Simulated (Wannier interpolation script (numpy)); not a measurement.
# Anomalous Hall conductivity of Fe from two sets of Wannier functions

Fe in the cubic space group Im3̄m; a = 2.886 Å. One run (PBEsol with spin–orbit coupling in the unnamed code) was turned into two sets of Wannier functions: one by projecting on atomic orbitals, one whose spread was then minimised. The physics shouldn't depend on this choice, so the difference hints at the error of the interpolation and of the sums, which run over 105 × 105 × 105 and 70 × 70 × 70 points. Counted along the magnetisation, which points along a body diagonal of the cube, with Fermi occupations at 300 K.

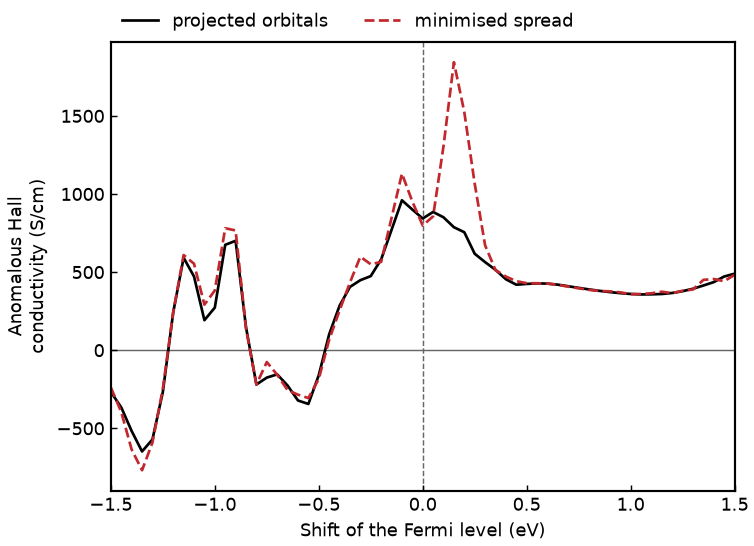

At the Fermi level the anomalous Hall conductivity is 843 with the projected orbitals and 798 S/cm with the minimised spread. Over the range shown the curves lie at most 1060 S/cm apart, at +0.15 eV, or 57 % of the largest value. Only the intrinsic part is computed, which comes from the bands of the perfect crystal; scattering at impurities adds to it in experiment.

Wall times of the underlying runs (Wannier interpolation script, PBEsol, spin-orbit, Fe, 1 atom, k-mesh 7×7×7, cutoff 980 eV), all on 2 threads of Arm Neoverse V2, shared host:

| run | wall time |
| --- | --- |
| sums over meshes up to 105×105×105 | 67 s |
| sums over meshes up to 35×35×35 | 9.7 s |

Each time is that of one step. Some steps read the files of earlier runs, which need not all be listed here.
